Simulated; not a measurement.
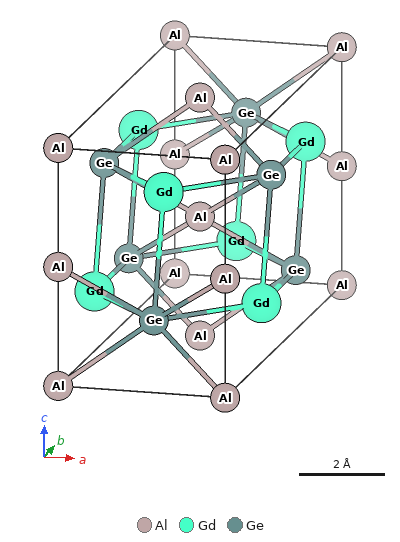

**Figure 1.** The structure as given in the input (ball-and-stick view of the cell 2 times as large as that of the calculation, set on its symmetry axes, seen slightly off an axis). An atom can appear more than once, as a periodic image.

## Run report: GdAlGe, single-point calculation

- system: GdAlGe (Cmcm, 6 atoms in the cell)
- method: DFT, PBE, plane waves, PAW, spin-polarised

The structure derives from a Materials Project entry. Figures and captions count atoms from 1; the log counts them from 0 in places.

### Input
```yaml
crystal:
  lattice:
    - [2.0430972522, -5.286593987, 0.0]
    - [2.0430972522, 5.286593987, 0.0]
    - [0.0, 0.0, 5.8250047675]
  atoms:
    - { symbol: Al, position: [0.0, 0.0, 0.5] }
    - { symbol: Al, position: [0.0, 0.0, 0.0] }
    - { symbol: Gd, position: [0.6889025828, 0.3110974172, 0.25], spin: 7.65 }
    - { symbol: Gd, position: [0.3110974172, 0.6889025828, 0.75], spin: 7.65 }
    - { symbol: Ge, position: [0.3950888009, 0.6049111991, 0.25] }
    - { symbol: Ge, position: [0.6049111991, 0.3950888009, 0.75] }
basis:
  ecutwfc: 420
kpoints:
  mp_grid: { grid: [8, 8, 6] }
hamiltonian:
  xc: pbe
scf:
  occupations: { method: fermi_dirac, width: 0.005 }
  lower_state_search: "off"
output:
  forces: true
  eigenvalues: true
  stress: true
magnetization:
  spin_polarized: true
```

Run on 8 threads of Intel Xeon (Granite Rapids), 32 GiB of memory available, shared host.

Run as:
```bash
dft run input.yaml --threads 8 --pin off --max-ram 14336MiB --backend cpu --events-out ev --progress --plain --runs-dir out
```

### Log
```
Engine: dft, x86_64-unknown-linux-gnu
Pseudopotentials: kind: paw
Pseudopotential: Al, paw, valence charge 3, recommended cutoff 420 eV (normal), Al.paw
Pseudopotential: Gd, paw, valence charge 18, recommended cutoff 420 eV (normal), Gd.paw
Pseudopotential: Ge, paw, valence charge 14, recommended cutoff 420 eV (normal), Ge.paw
Functional definition: PBE
  parameter kappa = 0.804
  parameter beta = 0.06672455060314922
  exchange = pbe_x(kappa = kappa, mu = beta*pi^2/3)
  correlation = pbe_c(beta = beta)
Crystal: 6 atoms, lattice volume = 125.832 Å³
Basis set: ecut = 420 eV, 2485 PW (Γ), exchange–correlation on 80×80×80 points (8 copies of the dense FFT grid, shifted against one another)
Bands: 52, of which v1, the nominal top of the filled ones, is band 35 counted from 1 (34 counted from 0)
Symmetry: 8 space group operations
Space group: Cmcm (ITA 63), of the structure as read, at distance tolerance 5.0e-5 Å
Magnetic group: BNS 63.457 (UNI 555), of the structure as read, at distance tolerance 5.0e-5 Å
k-points: 84 of 384
Non-local potential: Al, projectors of the file, l = 0: 2, l = 1: 2, l = 2: 1
Non-local potential: Gd, projectors of the file, l = 0: 3, l = 1: 2, l = 2: 2, l = 3: 3
Non-local potential: Ge, projectors of the file, l = 0: 2, l = 1: 2, l = 2: 3, l = 3: 1
PAW form: soft (Blöchl's): semilocal exchange-correlation on the pseudo side does not see the compensation charge
PAW one-centre angular grid: Al, 110 points (default); XC on 64 Gauss nodes
PAW one-centre angular grid: Gd, 590 points (default); XC on 64 Gauss nodes
PAW one-centre angular grid: Ge, 590 points (default); XC on 64 Gauss nodes
Initial density: superposition of atomic densities (chi_scale 0.1, normalization cell, long waves kept (reshape's long-wave potential 0.00 eV rms))
Starting moments: Σ|m| = 15.3 μB on 2 of 6 sites
Initial wavefunctions: pseudopotential atomic-orbital guess
Functional: x = pbe(κ = 0.804, μ = 0.2195149727645171), c = pbe(β = 0.06672455060314922)
SCF iter   1: F=—  HF=-28329.285266 eV  |F-HF|=—  |Δ(HF+E_count)|=         —  Δρ=1.64e-1 (↑1.64e-1 ↓1.09e-1)  dr2=1.78e1  dr2_m=2.01e1  M=13.294 μB ∫|m|=13.450 μB  β_m=0.25  ethr=3.10e-3  ⟨swp⟩=6.3  Hψ=33636  notcnv=0
Mixer restart at iter 1: flushing history
preconditioner: auto → Kerker (q_TF=auto, 2.474 Å⁻¹)  [metal: Δε(μ)=0.001 eV  Ē_g=13.762 eV  σ=0.005 eV  W_gap=0.05  n_scr=32 (ndim 8)  ℏωp=26.9 eV  f_vac=0.000  D(μ)=21.59/eV (n_scr^D=360)]
spin=Collinear: Kerker preconditioning applied to the charge; magnetization (m = ρ↑ − ρ↓) channel mixes plain (no charge-response kernel on spin).
SCF iter   2: F=—  HF=-28331.156625 eV  |F-HF|=—  |Δ(HF+E_count)|=    1.87e0  Δρ=1.70e-1 (↑1.13e-1 ↓1.70e-1)  dr2=4.01e0  dr2_m=2.29e1  M=14.607 μB ∫|m|=15.017 μB  β_m=0.47  ethr=3.10e-3  ⟨swp⟩=3.9  Hψ=21766  notcnv=0  defer=853
Mixer restart at iter 2: flushing history
SCF iter   3: F=—  HF=-28329.780806 eV  |F-HF|=—  |Δ(HF+E_count)|=    1.38e0  Δρ=9.90e-2 (↑6.33e-2 ↓9.90e-2)  dr2=2.10e0  dr2_m=7.41e0  M=14.272 μB ∫|m|=14.732 μB  β_m=1.00  ethr=3.10e-3  ⟨swp⟩=2.5  Hψ=18747  notcnv=0  defer=822
SCF iter   4: F=—  HF=-28328.217614 eV  |F-HF|=—  |Δ(HF+E_count)|=    1.56e0  Δρ=1.09e-2 (↑7.68e-3 ↓1.09e-2)  dr2=6.08e-1  dr2_m=1.77e-2  M=13.827 μB ∫|m|=14.244 μB  β_m=0.30  ethr=3.00e-3  ⟨swp⟩=2.5  Hψ=17555  notcnv=0  defer=819
SCF iter   5: F=—  HF=-28331.018171 eV  |F-HF|=—  |Δ(HF+E_count)|=    2.80e0  Δρ=1.76e-2 (↑3.66e-3 ↓1.76e-2)  dr2=4.54e-1  dr2_m=9.62e-2  M=14.104 μB ∫|m|=14.460 μB  β_m=1.00  ethr=8.68e-4  ⟨swp⟩=3.2  Hψ=18906  notcnv=0  defer=822
SCF iter   6: F=—  HF=-28331.919507 eV  |F-HF|=—  |Δ(HF+E_count)|=   9.01e-1  Δρ=4.17e-3 (↑4.17e-3 ↓3.62e-3)  dr2=1.06e-1  dr2_m=4.92e-4  M=14.022 μB ∫|m|=14.338 μB  β_m=0.30  ethr=6.48e-4  ⟨swp⟩=2.2  Hψ=13028  notcnv=0  defer=824
SCF iter   7: F=—  HF=-28332.673720 eV  |F-HF|=—  |Δ(HF+E_count)|=   7.54e-1  Δρ=7.56e-3 (↑2.70e-3 ↓7.56e-3)  dr2=1.22e-1  dr2_m=9.39e-3  M=13.817 μB ∫|m|=14.185 μB  β_m=0.30  ethr=1.51e-4  ⟨swp⟩=3.1  Hψ=18766  notcnv=0  defer=812
SCF iter   8: F=—  HF=-28333.020250 eV  |F-HF|=—  |Δ(HF+E_count)|=   3.47e-1  Δρ=3.23e-3 (↑3.23e-3 ↓2.58e-3)  dr2=8.57e-4  dr2_m=9.48e-3  M=13.972 μB ∫|m|=14.291 μB  β_m=1.00  ethr=1.51e-4  ⟨swp⟩=2.7  Hψ=17251  notcnv=0  defer=812
SCF iter   9: F=—  HF=-28333.164594 eV  |F-HF|=—  |Δ(HF+E_count)|=   1.44e-1  Δρ=6.25e-4 (↑6.25e-4 ↓3.54e-4)  dr2=3.89e-4  dr2_m=1.45e-4  M=13.974 μB ∫|m|=14.280 μB  β_m=1.00  ethr=1.22e-6  ⟨swp⟩=2.7  Hψ=18468  notcnv=0  defer=809
SCF iter  10: F=—  HF=-28333.250887 eV  |F-HF|=—  |Δ(HF+E_count)|=   8.63e-2  Δρ=1.89e-4 (↑1.89e-4 ↓1.54e-4)  dr2=1.45e-4  dr2_m=1.35e-5  M=13.975 μB ∫|m|=14.277 μB  β_m=0.30  ethr=5.56e-7  ⟨swp⟩=2.5  Hψ=17403  notcnv=0  defer=809
Mixer restart at iter 10: flushing history
spin-set hold released at iteration 10 (site moments contracting): the magnetisation degrees of freedom join the quasi-Newton model from the next iteration; the mixer history was flushed
SCF iter  11: F=—  HF=-28333.296046 eV  |F-HF|=—  |Δ(HF+E_count)|=   4.52e-2  Δρ=1.87e-4 (↑1.73e-4 ↓1.87e-4)  dr2=7.46e-5  dr2_m=2.02e-5  M=13.980 μB ∫|m|=14.281 μB  β_m=0.65  ethr=2.08e-7  ⟨swp⟩=2.5  Hψ=16913  notcnv=0  defer=809
SCF iter  12: F=—  HF=-28333.342772 eV  |F-HF|=—  |Δ(HF+E_count)|=   4.67e-2  Δρ=6.42e-4 (↑2.75e-4 ↓6.42e-4)  dr2=9.86e-4  dr2_m=6.68e-5  M=14.013 μB ∫|m|=14.301 μB  β_m=0.75  ethr=1.07e-7  ⟨swp⟩=3.1  Hψ=21244  notcnv=0  defer=809
SCF iter  13: F=—  HF=-28333.342783 eV  |F-HF|=—  |Δ(HF+E_count)|=   1.18e-5  Δρ=3.71e-4 (↑1.33e-4 ↓3.71e-4)  dr2=2.74e-4  dr2_m=1.94e-5  M=14.000 μB ∫|m|=14.292 μB  β_m=0.63  ethr=1.07e-7  ⟨swp⟩=3.1  Hψ=19152  notcnv=0  defer=809
SCF iter  14: F=—  HF=-28333.342610 eV  |F-HF|=—  |Δ(HF+E_count)|=   1.74e-4  Δρ=1.46e-4 (↑1.00e-4 ↓1.46e-4)  dr2=7.50e-5  dr2_m=2.28e-6  M=14.012 μB ∫|m|=14.300 μB  β_m=0.57  ethr=1.07e-7  ⟨swp⟩=2.5  Hψ=17124  notcnv=0  defer=809
SCF iter  15: F=—  HF=-28333.342611 eV  |F-HF|=—  |Δ(HF+E_count)|=   1.82e-6  Δρ=3.12e-5 (↑3.12e-5 ↓2.41e-5)  dr2=3.15e-6  dr2_m=3.98e-7  M=14.010 μB ∫|m|=14.298 μB  β_m=0.68  ethr=1.07e-7  ⟨swp⟩=2.9  Hψ=15252  notcnv=0  defer=809
SCF iter  16: F=—  HF=-28333.342613 eV  |F-HF|=—  |Δ(HF+E_count)|=   1.58e-6  Δρ=2.14e-5 (↑1.16e-5 ↓2.14e-5)  dr2=9.32e-7  dr2_m=1.82e-7  M=14.010 μB ∫|m|=14.298 μB  β_m=0.77  ethr=4.51e-9  ⟨swp⟩=2.0  Hψ=13779  notcnv=0  defer=809
SCF iter  17: F=-28333.342613 eV  HF=-28333.342613 eV  |F-HF|=5.21e-8  |Δ(HF+E_count)|=   3.97e-7  Δρ=4.06e-6 (↑3.62e-6 ↓4.06e-6)  dr2=9.36e-8  dr2_m=4.73e-9  M=14.010 μB ∫|m|=14.298 μB  ethr=1.43e-10  ⟨swp⟩=11.1  Hψ=43870  notcnv=0
SCF 1 converged in 17 iterations: F = -28333.342613 eV  dr2 = 9.36e-8
  greatest PAW one-centre occupation: 0.999 electrons in one spin orbital (limit 2), on the Gd atom at site 3 (counted from 0), in its partial waves of l = 0
```

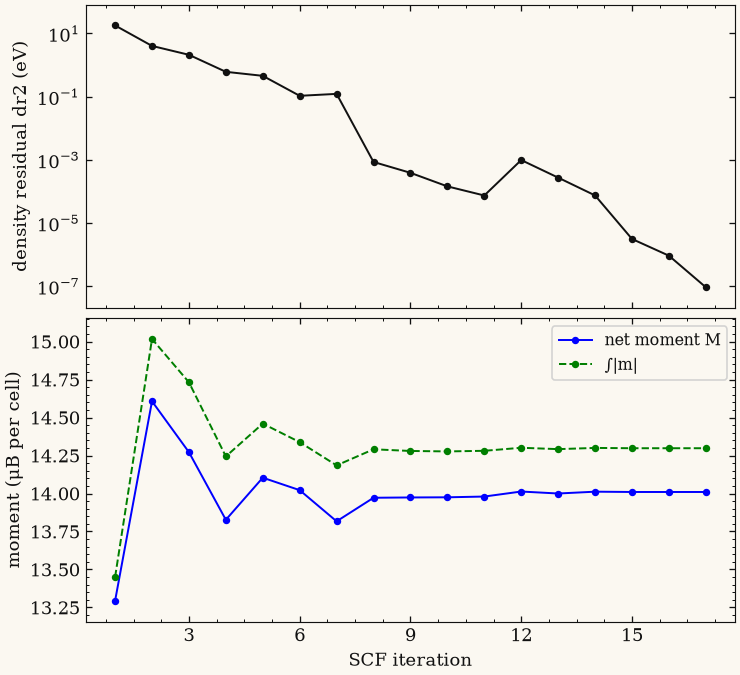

**Figure 2.** Convergence of the self-consistent field: density residual dr2 and magnetic moment against the SCF iteration. The residual comes down, with one marked jump up, by a factor of about 15, at step 12. The net moment goes from 13.3 to 14.0 μB per cell.

```
SCF converged after 17 iterations
Magnetization: 14.0097 μB (42.0049 up, 27.9951 down)
Absolute magnetization: 14.2967 μB (∫|ρ↑−ρ↓|, with the PAW one-centre terms)
Spin contamination: 0.0647 ħ² per cell (⟨S²⟩ above its minimum at these occupations)
Per-site moments (μB) at R_I (Å): [(-0.024928817027554766, 1.131584584784587), (-0.02492881702755414, 1.131584584784587), (6.9548528233710805, 1.2324603581634426), (6.954852823371078, 1.2324603581634426), (-0.02687599703116847, 1.131584584784587), (-0.02687599703116737, 1.131584584784587)]
Free energy (F): -28333.342613 eV
Harris-Foulkes:  -28333.342613 eV  (|F-HF|=5.21e-8)
Internal energy: -28333.342202 eV  (E = F + TS)
E sigma→0 (E₀):  -28333.342408 eV
Entropy (-TS):   -0.000411 eV (-0.069 meV/atom)
Fermi energy:    11.755945 eV
--- Per-component energies (eV) ---
  E_band       = -222.984113
  E_kinetic    = 1077.430271
  E_local      = -9183.339209  (includes V_loc(G=0)·N_el)
  E_nonlocal   = 1434.026963
  E_hartree    = 3992.432703
  E_xc         = -699.939643
  E_vxc        = -696.870454  (∫ρ·V_xc dr)
  E_paw        = -17872.139851  (= ΣΔE_a)
  E_vpaw       = -839.093865  (= ΣTr[D̂ρ^β])
  E_aug_tail   = 0.000601  (compensation charges beyond the density's cutoff)
  E_ewald      = -7081.814037
  E_smearing   = -0.000411  (= −TS)
  E_closure    = 0.000000  (closes the sum)
  Σ components = -28333.342613   (vs F -28333.342613, Δ=0.00e0)
--- Forces (eV/Å), atoms counted from 1 ---
  atom   1  Al     0.00000000    -0.00000000     0.00000000
  atom   2  Al     0.00000000     0.00000000     0.00000000
  atom   3  Gd     0.00000000     0.00762860     0.00000000
  atom   4  Gd     0.00000000    -0.00762860     0.00000000
  atom   5  Ge     0.00000000     0.00303463     0.00000000
  atom   6  Ge     0.00000000    -0.00303463     0.00000000
  max |Σ_I F_I| component: 4.34e-19 eV/Å
--- Stress (GPa, compression-positive) ---
        0.009099       0.000000       0.000000
        0.000000      -0.010391       0.000000
        0.000000       0.000000      -0.000744
  P = ⅓ Tr σ = -0.0007 GPa (-0.007 kbar)
--- Band table (eV; the first three rows and the last of 168) ---
  k-point 0 ↑: bands = ["-33.0913", "-33.0683", "-12.2703", "-12.2590", "-12.2526", "-12.2520", "-12.2510", "-12.2492", "-12.2201", "-12.2171", "-12.2101", "-12.2047", "-10.6890", "-10.5838", "-10.5731", "-10.4800", "-10.4146", "-10.3772", "1.1050", "3.1612", "6.8748", "7.2917", "7.3592", "7.3734", "7.3765", "7.3899", "7.3917", "7.3926", "7.4021", "7.4031", "7.4135", "7.4207", "7.4210", "7.4374", "7.5161", "8.3948", "9.2173", "9.5628", "9.9917", "10.0804", "10.1588", "11.1072", "12.5016", "12.7872", "13.9966", "14.1958", "14.4872", "14.7498", "15.4851", "15.7714", "15.9304", "15.9628"]
  k-point 1 ↑: bands = ["-33.0898", "-33.0699", "-12.2707", "-12.2609", "-12.2543", "-12.2523", "-12.2502", "-12.2483", "-12.2196", "-12.2160", "-12.2117", "-12.2042", "-10.6817", "-10.5933", "-10.5630", "-10.4730", "-10.4236", "-10.3839", "1.2248", "3.0007", "6.8884", "7.2773", "7.3677", "7.3715", "7.3749", "7.3824", "7.3869", "7.3965", "7.4097", "7.4105", "7.4149", "7.4213", "7.4221", "7.4410", "7.5707", "8.5224", "9.2648", "9.3640", "9.6730", "10.1329", "10.7901", "10.8050", "12.4458", "12.9759", "13.6156", "14.2597", "14.2852", "14.4709", "15.4792", "15.6244", "16.0638", "16.3665"]
  k-point 2 ↑: bands = ["-33.0855", "-33.0741", "-12.2711", "-12.2654", "-12.2554", "-12.2541", "-12.2485", "-12.2476", "-12.2184", "-12.2143", "-12.2128", "-12.2050", "-10.6642", "-10.6161", "-10.5331", "-10.4539", "-10.4503", "-10.4025", "1.5620", "2.5808", "7.0021", "7.2408", "7.3630", "7.3640", "7.3746", "7.3792", "7.3956", "7.4065", "7.4150", "7.4164", "7.4201", "7.4205", "7.4247", "7.4443", "7.7277", "8.6277", "8.9084", "9.4322", "9.6759", "10.2473", "10.5278", "11.0981", "12.5572", "12.8591", "13.4506", "13.5046", "14.0430", "15.0564", "15.6056", "15.8026", "16.1995", "16.3642"]
  k-point 83 ↓: bands = ["-30.0147", "-30.0147", "-12.2685", "-12.2685", "-12.2566", "-12.2566", "-12.2508", "-12.2508", "-12.2233", "-12.2233", "-12.2155", "-12.2155", "-8.5074", "-8.5074", "-8.2451", "-8.2451", "-8.1944", "-8.1944", "2.6051", "2.6051", "6.4612", "6.4612", "10.1005", "10.1005", "10.3821", "10.3821", "11.4573", "11.4573", "12.1332", "12.1332", "12.5233", "12.5233", "12.5433", "12.5433", "12.6094", "12.6094", "12.6315", "12.6315", "12.7239", "12.7239", "12.8015", "12.8015", "13.4592", "13.4592", "13.6986", "13.6986", "14.1439", "14.1439", "15.3280", "15.3280", "15.8908", "15.8908"]
```

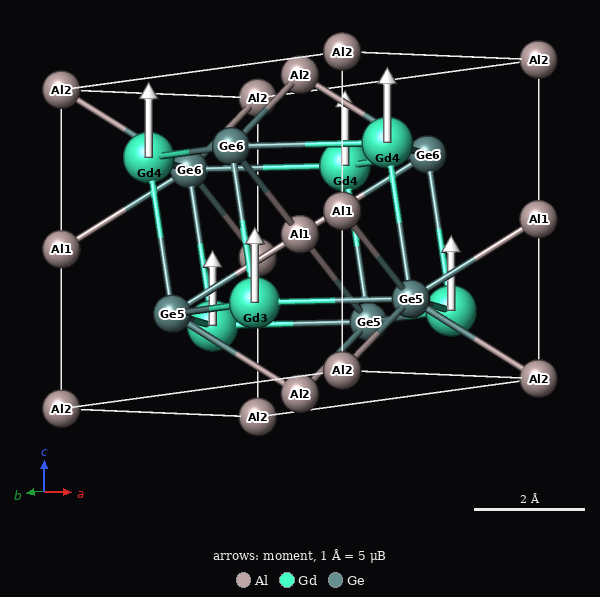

**Figure 3.** Magnetic moments of the sites as white arrows (ball-and-stick view of the cell 2 times as large as that of the calculation, set on its symmetry axes, seen at an oblique angle; atoms are numbered from 1 in the order of the input); small moments hardly show. The run is collinear, so the axis drawn is arbitrary. Site moments: Gd3, Gd4 (6.95 μB). They are counted near the atoms and needn't add up to the moment of the cell.

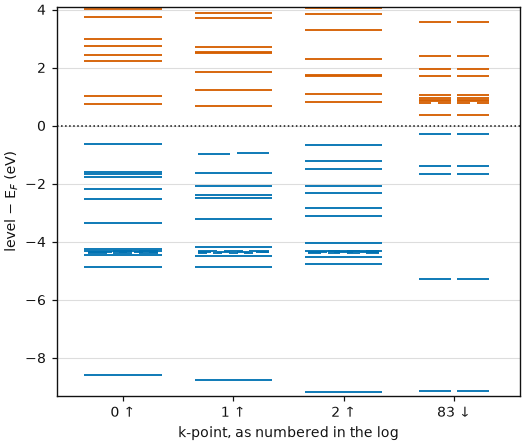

**Figure 4.** Kohn–Sham levels near the Fermi level (dotted) at the few k-points that the log prints; levels within 0.02 eV of each other stand side by side. The system is metallic on the full mesh.

### Key numbers

| quantity | value |
| --- | --- |
| outcome | converged |
| space group (tolerance 0.01 Å) | Cmcm (63) |
| electrons treated | 70 |
| free energy | −28333.3426 eV |
| Fermi energy | 11.756 eV |
| gap on the k-point mesh | none (metallic) |
| net moment of the cell | 14.01 μB |
| integrated absolute moment | 14.30 μB |
| pressure | 0.00 GPa |
| largest force (length of the vector) | 0.008 eV/Å |
| wall time | 8.4 s (CPU time 60 s) |
| peak memory | 1.2 GiB |

### Remarks

Settings chosen away from the usual ones: scf.occupations.method set to fermi_dirac (from gaussian); scf.occupations.width set to 0.005 (from 0.05).
